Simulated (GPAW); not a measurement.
**AlP (F-43m): how ε∞ follows the gap**

The empty bands of AlP (F-43m) are shifted up rigidly by Δ, and ε∞ is computed for each shift.

Symmetry: F-43m, No. 216, cubic system. The conventional cell has a = 5.451 Å, b = 5.451 Å, c = 5.451 Å, α = 90.00°, β = 90.00°, γ = 90.00°. P on site c has 4 Al at 2.36 Å as nearest neighbours. Al on site a has 4 P at 2.36 Å as nearest neighbours.

Method: GPAW 26.7.0, PBE, RPA, k-mesh 13×13×13, local fields up to 70 eV, Lorentzian half width 0.12 eV.

Launch of the response step: `OMP_NUM_THREADS=1 python df.py`. The series took 2.2 min in all, its band step included, on 1 thread of Arm Neoverse V1, with other jobs on the host.

```tsv
Δ (eV)	ε∞
0.00	?
0.25	7.178
0.50	6.919
0.75	6.683
1.00	6.465
1.50	6.081
2.00	5.749
3.00	5.205
```

With one effective transition at E₀ and fixed dipole strength, ε∞ − 1 = A/(E₀ + Δ), so 1/(ε∞ − 1) is linear in Δ.

Working, on the rows shown:

| x = Δ (eV) | y = 1/(ε∞ − 1) |
| --- | --- |
| 0.25 | 0.161865 |
| 0.5 | 0.168947 |
| 0.75 | 0.175963 |
| 1 | 0.182983 |
| 1.5 | 0.196812 |
| 2 | 0.210571 |
| 3 | 0.237812 |

Means: x̄ = 1.2857, ȳ = 0.19071. Σ(x − x̄)(y − ȳ) = 0.1533, Σ(x − x̄)² = 5.554. Slope = 0.1533 / 5.554 = 0.02761; intercept = ȳ − slope · x̄ = 0.15521. Turned back into ε∞, the line misses the rows shown by at most 0.0095.

Question: What does the fit predict for the withheld row, and how well does it do?

Answer: At x = 0 the line gives y = 0.15521, that is 7.443. The run gave 7.463, so the extrapolation is off by 0.02, 0.9 % of the range in the table.

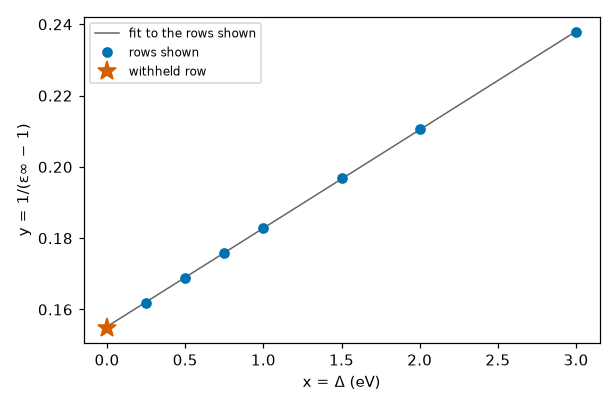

Refitted with all rows, the slope is 0.02769 and the intercept 0.15506. These give E₀ = intercept/slope = 5.6 eV, far above the least direct gap of 3.34 eV: most of the screening comes from transitions well over the edge. Over the first step ε∞ falls by 15 % per eV. The cell comes from an older database entry, whose edges can be off by a per cent or so. Excitons are left out; PBE gaps are as a rule too small. The values come from a sum over the points of one k-mesh and carry its error, which grows as the direct gap shrinks.

[Logs are printed without paths, hosts, clocks, repeated set-up lines and the standing remarks that a program may print on its own settings, such as how far it seeks lower states.]
